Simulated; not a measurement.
## VMo₂Se₆: geometry relaxation (part 1 of 3)

VMo₂Se₆ (P-6m2, 9 atoms in the cell), computed with DFT PBE, scalar-relativistic, plane waves, PAW, spin-polarised.

The structure was made by a generator, so it may or may not be a known phase. Figures and captions count atoms from 1; the log counts them from 0 in places.

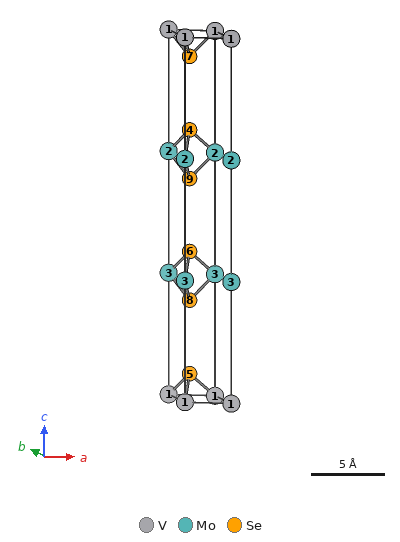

The structure as given in the input (ball-and-stick view of the cell of the calculation, seen slightly off an axis; atoms are numbered from 1 in the order of the input). An atom can appear more than once, as a periodic image.

## The input
```yaml
crystal:
  lattice:
    - [3.2204071295, -3.7e-09, 0.0]
    - [-1.6102035615, 2.7889543865, 0.0]
    - [0.0, 0.0, 25.3991715401]
  atoms:
    - { symbol: V, position: [0.0, 0.0, 0.0], spin: -2.0 }
    - { symbol: Mo, position: [0.0, 0.0, 0.6667173096], spin: 1.0 }
    - { symbol: Mo, position: [0.0, 0.0, 0.3332826904], spin: 1.0 }
    - { symbol: Se, position: [0.3333333333, 0.6666666667, 0.7334563257] }
    - { symbol: Se, position: [0.3333333333, 0.6666666667, 0.0650945324] }
    - { symbol: Se, position: [0.3333333333, 0.6666666667, 0.4000149372] }
    - { symbol: Se, position: [0.3333333333, 0.6666666667, 0.9349054676] }
    - { symbol: Se, position: [0.3333333333, 0.6666666667, 0.2665436743] }
    - { symbol: Se, position: [0.3333333333, 0.6666666667, 0.5999850628] }
basis:
  ecutwfc: 420
kpoints:
  mp_grid: { grid: [6, 6, 1] }
hamiltonian:
  xc: pbe
scf:
  occupations: { method: gaussian, width: 0.1 }
  lower_state_search: "off"
output:
  forces: true
  stress: true
  eigenvalues: true
  populations: true
magnetization:
  spin_polarized: true
relax:
  adjacent_minimum: "off"
  f_tol: 0.04
  max_steps: 70
  cell: { stress_tol: 0.4 }
```

Machine: 1 thread of Arm Neoverse V1, 24 GiB of memory available, shared host.

Command:
```bash
dft run input.yaml --threads 1 --pin off --max-ram 2560MiB --backend cpu --events-out ev --progress --plain --runs-dir out
```

## What the program printed
```
Engine: dft, aarch64-unknown-linux-gnu
Pseudopotentials: kind: paw
Pseudopotential: V, paw, valence charge 13, recommended cutoff 420 eV (normal), V.paw
Pseudopotential: Mo, paw, valence charge 14, recommended cutoff 420 eV (normal), Mo.paw
Pseudopotential: Se, paw, valence charge 16, recommended cutoff 420 eV (normal), Se.paw
Functional definition: PBE
  parameter kappa = 0.804
  parameter beta = 0.06672455060314922
  exchange = pbe_x(kappa = kappa, mu = beta*pi^2/3)
  correlation = pbe_c(beta = beta)
Crystal: 9 atoms, lattice volume = 228.124 Å³
Basis set: ecut = 420 eV, 4525 PW (Γ), exchange–correlation on 48×48×360 points (8 copies of the dense FFT grid, shifted against one another)
Bands: 85, of which v1, the nominal top of the filled ones, is band 69 counted from 1 (68 counted from 0)
Symmetry: 12 space group operations
Space group: P-6m2 (ITA 187), of the structure as read, at distance tolerance 6.1e-5 Å
Magnetic group: BNS 187.209 (UNI 1439), of the structure as read, at distance tolerance 6.1e-5 Å
k-points: 7 of 36 (time reversal used)
Non-local potential: V, projectors of the file, l = 0: 3, l = 1: 2, l = 2: 3, l = 3: 1
Non-local potential: Mo, projectors of the file, l = 0: 3, l = 1: 2, l = 2: 2, l = 3: 1
Non-local potential: Se, projectors of the file, l = 0: 2, l = 1: 2, l = 2: 3, l = 3: 1
PAW form: soft (Blöchl's): semilocal exchange-correlation on the pseudo side does not see the compensation charge
PAW one-centre angular grid: V, 590 points (default); XC on 64 Gauss nodes
PAW one-centre angular grid: Mo, 590 points (default); XC on 64 Gauss nodes
PAW one-centre angular grid: Se, 590 points (default); XC on 64 Gauss nodes
Starting moments: Σ|m| = 4 μB on 3 of 9 sites
Starting magnetic order: compensated ferrimagnet; no operation exchanges its spin sublattices
Initial wavefunctions: pseudopotential atomic-orbital guess
Functional: x = pbe(κ = 0.804, μ = 0.2195149727645171), c = pbe(β = 0.06672455060314922)
SCF iter   1: F=—  HF=-45659.548199 eV  |F-HF|=—  |Δ(HF+E_count)|=         —  Δρ=1.43e-1 (↑1.43e-1 ↓8.59e-2)  dr2=8.44e2  dr2_m=1.92e0  M=-0.035 μB ∫|m|=1.542 μB  β_m=0.30  ethr=3.10e-3  ⟨swp⟩=6.4  Hψ=4275  notcnv=0  defer=9
preconditioner: auto → none  [metal: Δε(μ)=0.006 eV  Ē_g=9.013 eV  σ=0.100 eV  W_gap=0.03  n_scr=74 (ndim 8)  ℏωp=17.9 eV  f_vac=0.256  D(μ)=5.44/eV (n_scr^D=16)  sad-step TF]
SCF iter   2: F=—  HF=-45651.116275 eV  |F-HF|=—  |Δ(HF+E_count)|=    8.43e0  Δρ=8.09e-2 (↑3.73e-2 ↓8.09e-2)  dr2=2.94e1  dr2_m=1.71e0  M=-0.506 μB ∫|m|=1.116 μB  β_m=0.30  ethr=3.10e-3  ⟨swp⟩=3.7  Hψ=2764  notcnv=0  defer=111
preconditioner: auto → Resta (q_TF=auto, 2.506 Å⁻¹)  ε∞=4.6  [insulator: Δε(μ)=0.212 eV  Ē_g=9.403 eV  σ=0.100 eV  W_gap=0.86  n_scr=74 (ndim 8)  ℏωp=17.9 eV  f_vac=0.255  D(μ)=0.80/eV (n_scr^D=6)  ε∞_Penn≈4.6]
spin=Collinear: Resta preconditioning applied to the charge; magnetization (m = ρ↑ − ρ↓) channel mixes plain (no charge-response kernel on spin).
SCF iter   3: F=—  HF=-45647.628186 eV  |F-HF|=—  |Δ(HF+E_count)|=    3.49e0  Δρ=5.91e-2 (↑2.43e-2 ↓5.91e-2)  dr2=1.53e2  dr2_m=7.83e-1  M=0.541 μB ∫|m|=1.470 μB  β_m=0.30  ethr=3.10e-3  ⟨swp⟩=2.9  Hψ=2458  notcnv=0  defer=129
SCF iter   4: F=—  HF=-45645.644927 eV  |F-HF|=—  |Δ(HF+E_count)|=    1.98e0  Δρ=2.56e-2 (↑1.83e-2 ↓2.56e-2)  dr2=3.25e0  dr2_m=3.24e-1  M=-0.550 μB ∫|m|=1.115 μB  β_m=0.30  ethr=3.10e-3  ⟨swp⟩=3.5  Hψ=1631  notcnv=0  defer=96
SCF iter   5: F=—  HF=-45645.730277 eV  |F-HF|=—  |Δ(HF+E_count)|=   8.53e-2  Δρ=3.53e-2 (↑3.53e-2 ↓2.84e-2)  dr2=2.43e1  dr2_m=9.21e-2  M=-0.302 μB ∫|m|=1.187 μB  β_m=0.30  ethr=2.37e-3  ⟨swp⟩=3.1  Hψ=2516  notcnv=0  defer=127
SCF iter   6: F=—  HF=-45645.270417 eV  |F-HF|=—  |Δ(HF+E_count)|=   4.60e-1  Δρ=2.24e-2 (↑1.26e-2 ↓2.24e-2)  dr2=4.18e0  dr2_m=1.14e-1  M=-0.553 μB ∫|m|=0.979 μB  β_m=0.30  ethr=2.37e-3  ⟨swp⟩=3.4  Hψ=2535  notcnv=0  defer=95
SCF iter   7: F=—  HF=-45644.881452 eV  |F-HF|=—  |Δ(HF+E_count)|=   3.89e-1  Δρ=6.00e-3 (↑6.00e-3 ↓4.11e-3)  dr2=8.57e-2  dr2_m=4.00e-2  M=-0.589 μB ∫|m|=1.012 μB  β_m=0.30  ethr=2.37e-3  ⟨swp⟩=2.6  Hψ=1831  notcnv=0  defer=104
SCF iter   8: F=—  HF=-45644.915679 eV  |F-HF|=—  |Δ(HF+E_count)|=   3.42e-2  Δρ=7.46e-3 (↑3.89e-3 ↓7.46e-3)  dr2=4.25e-1  dr2_m=2.64e-2  M=-0.596 μB ∫|m|=0.947 μB  β_m=0.30  ethr=6.26e-5  ⟨swp⟩=2.5  Hψ=2218  notcnv=0  defer=108
SCF iter   9: F=—  HF=-45644.889009 eV  |F-HF|=—  |Δ(HF+E_count)|=   2.67e-2  Δρ=3.00e-3 (↑3.00e-3 ↓2.44e-3)  dr2=2.75e-2  dr2_m=1.23e-2  M=-0.617 μB ∫|m|=0.942 μB  β_m=1.00  ethr=6.26e-5  ⟨swp⟩=2.1  Hψ=1950  notcnv=0  defer=112
SCF iter  10: F=—  HF=-45644.895631 eV  |F-HF|=—  |Δ(HF+E_count)|=   6.62e-3  Δρ=1.06e-3 (↑1.06e-3 ↓7.23e-4)  dr2=1.04e-2  dr2_m=8.74e-4  M=-0.657 μB ∫|m|=0.900 μB  β_m=0.30  ethr=2.01e-5  ⟨swp⟩=2.0  Hψ=1934  notcnv=0  defer=111
SCF iter  11: F=—  HF=-45644.897062 eV  |F-HF|=—  |Δ(HF+E_count)|=   1.43e-3  Δρ=8.80e-4 (↑8.80e-4 ↓5.44e-4)  dr2=1.56e-3  dr2_m=8.59e-4  M=-0.671 μB ∫|m|=0.901 μB  β_m=0.30  ethr=7.57e-6  ⟨swp⟩=1.7  Hψ=1172  notcnv=0  defer=111
SCF iter  12: F=—  HF=-45644.897984 eV  |F-HF|=—  |Δ(HF+E_count)|=   9.23e-4  Δρ=7.69e-4 (↑6.37e-4 ↓7.69e-4)  dr2=2.35e-4  dr2_m=1.01e-3  M=-0.688 μB ∫|m|=0.907 μB  β_m=0.30  ethr=1.14e-6  ⟨swp⟩=2.0  Hψ=1568  notcnv=0  defer=111
SCF iter  13: F=—  HF=-45644.898739 eV  |F-HF|=—  |Δ(HF+E_count)|=   7.55e-4  Δρ=7.76e-4 (↑7.76e-4 ↓6.18e-4)  dr2=2.25e-4  dr2_m=9.99e-4  M=-0.704 μB ∫|m|=0.913 μB  β_m=0.30  ethr=1.71e-7  ⟨swp⟩=2.1  Hψ=2035  notcnv=0  defer=111
SCF iter  14: F=—  HF=-45644.899292 eV  |F-HF|=—  |Δ(HF+E_count)|=   5.52e-4  Δρ=7.42e-4 (↑7.42e-4 ↓7.25e-4)  dr2=2.26e-5  dr2_m=1.12e-3  M=-0.721 μB ∫|m|=0.923 μB  β_m=0.30  ethr=1.65e-7  ⟨swp⟩=2.0  Hψ=1451  notcnv=0  defer=111
SCF iter  15: F=—  HF=-45644.899666 eV  |F-HF|=—  |Δ(HF+E_count)|=   3.74e-4  Δρ=7.67e-4 (↑7.67e-4 ↓7.58e-4)  dr2=1.95e-5  dr2_m=1.21e-3  M=-0.738 μB ∫|m|=0.934 μB  β_m=0.30  ethr=1.65e-8  ⟨swp⟩=2.7  Hψ=2104  notcnv=0  defer=111
SCF iter  16: F=—  HF=-45644.900140 eV  |F-HF|=—  |Δ(HF+E_count)|=   4.74e-4  Δρ=7.88e-4 (↑7.71e-4 ↓7.88e-4)  dr2=3.37e-5  dr2_m=1.27e-3  M=-0.754 μB ∫|m|=0.946 μB  β_m=0.30  ethr=1.42e-8  ⟨swp⟩=2.9  Hψ=2129  notcnv=0  defer=111
SCF iter  17: F=—  HF=-45644.900599 eV  |F-HF|=—  |Δ(HF+E_count)|=   4.60e-4  Δρ=8.18e-4 (↑8.08e-4 ↓8.18e-4)  dr2=4.12e-5  dr2_m=1.38e-3  M=-0.772 μB ∫|m|=0.961 μB  β_m=0.30  ethr=1.42e-8  ⟨swp⟩=2.6  Hψ=2055  notcnv=0  defer=111
SCF iter  18: F=—  HF=-45644.901050 eV  |F-HF|=—  |Δ(HF+E_count)|=   4.51e-4  Δρ=8.17e-4 (↑8.17e-4 ↓7.94e-4)  dr2=1.10e-5  dr2_m=1.35e-3  M=-0.786 μB ∫|m|=0.974 μB  β_m=0.30  ethr=1.42e-8  ⟨swp⟩=2.9  Hψ=2141  notcnv=0  defer=111
Mixer restart at iter 18: flushing history
spin-set hold released at iteration 18 (site moments' squared step at or under half its running peak, from the soft ceiling on): the magnetisation degrees of freedom join the quasi-Newton model from the next iteration; the mixer history was flushed
SCF iter  19: F=—  HF=-45644.901492 eV  |F-HF|=—  |Δ(HF+E_count)|=   4.42e-4  Δρ=8.19e-4 (↑8.19e-4 ↓8.14e-4)  dr2=1.49e-5  dr2_m=1.39e-3  M=-0.801 μB ∫|m|=0.988 μB  β_m=0.65  ethr=8.03e-9  ⟨swp⟩=2.9  Hψ=2193  notcnv=0  defer=111
SCF iter  20: F=—  HF=-45644.902302 eV  |F-HF|=—  |Δ(HF+E_count)|=   8.10e-4  Δρ=8.10e-4 (↑7.69e-4 ↓8.10e-4)  dr2=2.79e-5  dr2_m=1.30e-3  M=-0.827 μB ∫|m|=1.015 μB  β_m=0.15  ethr=8.03e-9  ⟨swp⟩=3.0  Hψ=2288  notcnv=0  defer=111
SCF iter  21: F=—  HF=-45644.902773 eV  |F-HF|=—  |Δ(HF+E_count)|=   4.71e-4  Δρ=7.58e-4 (↑7.58e-4 ↓6.83e-4)  dr2=6.79e-5  dr2_m=1.08e-3  M=-0.840 μB ∫|m|=1.032 μB  β_m=0.10  ethr=8.03e-9  ⟨swp⟩=3.0  Hψ=2244  notcnv=0  defer=111
SCF iter  22: F=—  HF=-45644.903331 eV  |F-HF|=—  |Δ(HF+E_count)|=   5.58e-4  Δρ=6.06e-4 (↑6.06e-4 ↓5.62e-4)  dr2=9.03e-5  dr2_m=7.06e-4  M=-0.852 μB ∫|m|=1.055 μB  β_m=0.23  ethr=8.03e-9  ⟨swp⟩=3.0  Hψ=2346  notcnv=0  defer=111
SCF iter  23: F=—  HF=-45644.904247 eV  |F-HF|=—  |Δ(HF+E_count)|=   9.16e-4  Δρ=3.13e-4 (↑1.47e-4 ↓3.13e-4)  dr2=2.83e-4  dr2_m=7.49e-5  M=-0.890 μB ∫|m|=1.128 μB  β_m=0.52  ethr=8.03e-9  ⟨swp⟩=4.1  Hψ=2940  notcnv=0  defer=111
SCF iter  24: F=—  HF=-45644.904102 eV  |F-HF|=—  |Δ(HF+E_count)|=   1.45e-4  Δρ=3.49e-4 (↑2.52e-4 ↓3.49e-4)  dr2=1.95e-4  dr2_m=1.78e-4  M=-0.896 μB ∫|m|=1.140 μB  β_m=0.76  ethr=8.03e-9  ⟨swp⟩=3.0  Hψ=2254  notcnv=0  defer=111
SCF iter  25: F=—  HF=-45644.904268 eV  |F-HF|=—  |Δ(HF+E_count)|=   1.66e-4  Δρ=5.07e-5 (↑3.51e-5 ↓5.07e-5)  dr2=2.66e-5  dr2_m=1.40e-6  M=-0.886 μB ∫|m|=1.118 μB  β_m=0.82  ethr=8.03e-9  ⟨swp⟩=3.1  Hψ=2280  notcnv=0  defer=111
SCF iter  26: F=—  HF=-45644.904261 eV  |F-HF|=—  |Δ(HF+E_count)|=   7.63e-6  Δρ=4.07e-5 (↑2.87e-5 ↓4.07e-5)  dr2=2.72e-6  dr2_m=2.49e-6  M=-0.884 μB ∫|m|=1.115 μB  β_m=0.84  ethr=8.03e-9  ⟨swp⟩=2.1  Hψ=2029  notcnv=0  defer=111
SCF iter  27: F=—  HF=-45644.904263 eV  |F-HF|=—  |Δ(HF+E_count)|=   2.09e-6  Δρ=7.52e-6 (↑7.52e-6 ↓7.18e-6)  dr2=3.98e-7  dr2_m=1.07e-7  M=-0.885 μB ∫|m|=1.118 μB  β_m=0.89  ethr=1.98e-9  ⟨swp⟩=2.1  Hψ=1483  notcnv=0  defer=111
iter 28 did not close the SCF: its close was put off for a magnetic moment that had not settled (scf_convergence_deferred on its scf_iter line)
SCF iter  28: F=-45644.904263 eV  HF=-45644.904263 eV  |F-HF|=7.38e-8  |Δ(HF+E_count)|=   8.69e-8  Δρ=3.13e-6 (↑1.97e-6 ↓3.13e-6)  dr2=8.86e-8  dr2_m=1.02e-8  M=-0.885 μB ∫|m|=1.118 μB  β_m=0.78  ethr=7.30e-11  ⟨swp⟩=11.5  Hψ=5367  notcnv=0
SCF iter  29: F=-45644.904263 eV  HF=-45644.904263 eV  |F-HF|=3.22e-8  |Δ(HF+E_count)|=   2.42e-9  Δρ=1.96e-6 (↑6.61e-7 ↓1.96e-6)  dr2=3.66e-8  dr2_m=1.27e-9  M=-0.885 μB ∫|m|=1.119 μB  ethr=6.47e-11  ⟨swp⟩=2.0  Hψ=3324  notcnv=0
SCF 1 converged in 29 iterations: F = -45644.904263 eV  dr2 = 3.66e-8
  greatest PAW one-centre occupation: 1.000 electrons in one spin orbital (limit 2), on the Se atom at site 5 (counted from 0), in its partial waves of l = 2
relax step   1: F+E_penalty+E_count = -45644.90426272 eV  Δ(F+E_penalty+E_count) = +0.000e0 eV  max|allowed force component| = 3.378e-1 eV/Å  Δτ_max = 0.0000 Å  P = +3.640 GPa  Ω = 228.124 Å³  (29 SCF iters, dr2 threshold 1.00e-7 eV, accepted)
Crystal: 9 atoms, lattice volume = 248.643 Å³
Basis set: ecut = 420 eV, 4921 PW (Γ), exchange–correlation on 48×48×360 points (8 copies of the dense FFT grid, shifted against one another)
Initial density: handed on by an earlier stage of this run
Starting moments: Σ|m| = 4 μB on 3 of 9 sites; this step starts from the density that it was given
Initial wavefunctions: those handed on with the density
```
